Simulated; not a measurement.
GaP (F-43m): refractive index against wavelength

The refractive index of GaP (F-43m) below the direct gap (1.83 eV on the mesh) is read from one computed spectrum, n = √(Re ε).

The structure is cubic, space group F-43m (No. 216). Conventional cell: a = 5.451 Å, b = 5.451 Å, c = 5.451 Å, α = 90.00°, β = 90.00°, γ = 90.00°. Around Ga on site a lie 4 P at 2.36 Å. P on site c has 4 Ga at 2.36 Å as nearest neighbours.

Method: PBE, independent particles, k-mesh 10×10×10 with interpolation inside its cells, Gaussian parameter 0.1 eV.

Launch of the response step: `dft run input.yaml --threads 4 --pin off --max-ram 8192MiB --backend cpu --events-out ev --progress --plain --runs-dir out`. The run took 7 s, on 4 threads of Arm Neoverse V2, on a shared host.

| wavelength (nm) | photon energy E (eV) | n |
| --- | --- | --- |
| 3000 | 0.413 | 3.3162 |
| 2000 | 0.620 | 3.3362 |
| 1550 | 0.800 | 3.3609 |
| 1310 | 0.946 | ? |
| 1064 | 1.165 | 3.4367 |

In the single-oscillator model n² − 1 = E₀E_d/(E₀² − E²), so 1/(n² − 1) = E₀/E_d − E²/(E₀E_d) is linear in E².

Working, on the rows shown:

| x = E² (eV²) | y = 1/(n² − 1) |
| --- | --- |
| 0.170801 | 0.100028 |
| 0.384302 | 0.0987144 |
| 0.639837 | 0.0971284 |
| 1.35784 | 0.0924992 |

Means: x̄ = 0.6382, ȳ = 0.097093. Σ(x − x̄)(y − ȳ) = -0.005089, Σ(x − x̄)² = 0.8008. Slope = -0.005089 / 0.8008 = -0.006355; intercept = ȳ − slope · x̄ = 0.10115. Turned back into n, the line misses the rows shown by at most 0.00073.

Problem. Predict the last column of the withheld row from the fit.

Solution. At x = 0.89576 the line gives y = 0.095456, that is 3.3876. The run gave 3.3868, so the interpolation is off by 0.00083, 0.7 % of the range in the table.

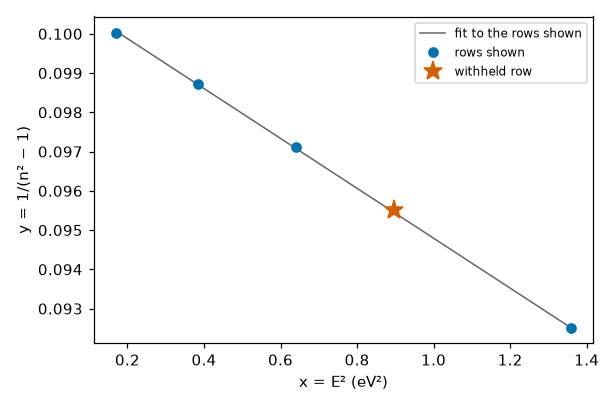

Refitted with all rows, the slope is -0.006343 and the intercept 0.10115. These give E₀ = √(intercept/−slope) = 3.99 eV and E_d = E₀/intercept = 39.5 eV; E₀ is 2.2 times the direct gap. The electronic limit at long wavelengths, without lattice vibrations, is n = √(1 + 1/intercept) = 3.299. Excitons are left out and so are local fields; PBE gaps are as a rule too small. Spin-orbit coupling is left out.
